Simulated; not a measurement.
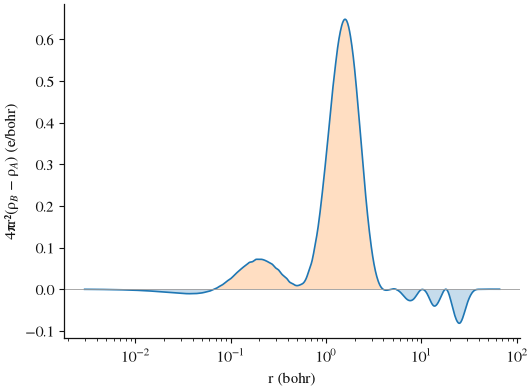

The chlorine ion Cl²⁺ was computed in two configurations: [Ne] 3s2 3p2 7f1 (high spin); [Ne] 3s2 3p3 (high spin). Level of theory: non-relativistic Kohn-Sham, SCAN, spin-polarised, spherical densities, point nucleus. Computed with the in-house radial solver.

The plot shows the radial density of run B less that of run A; on the logarithmic r axis, areas aren't charges.

Assign A and B and describe the change of the density.

Answer. A is [Ne] 3s2 3p2 7f1 (high spin); B is [Ne] 3s2 3p3 (high spin). B holds 0.95 electrons more than A where the difference is positive (most at r = 1.6 bohr) and 0.95 electrons fewer where it is negative (most at r = 25 bohr), with no net change. The energy of B less that of A is −37.6 eV.

Of two timed runs behind this, the shorter needed 0.37 s of wall time and the longer 0.42 s, on one thread (processor not recorded).
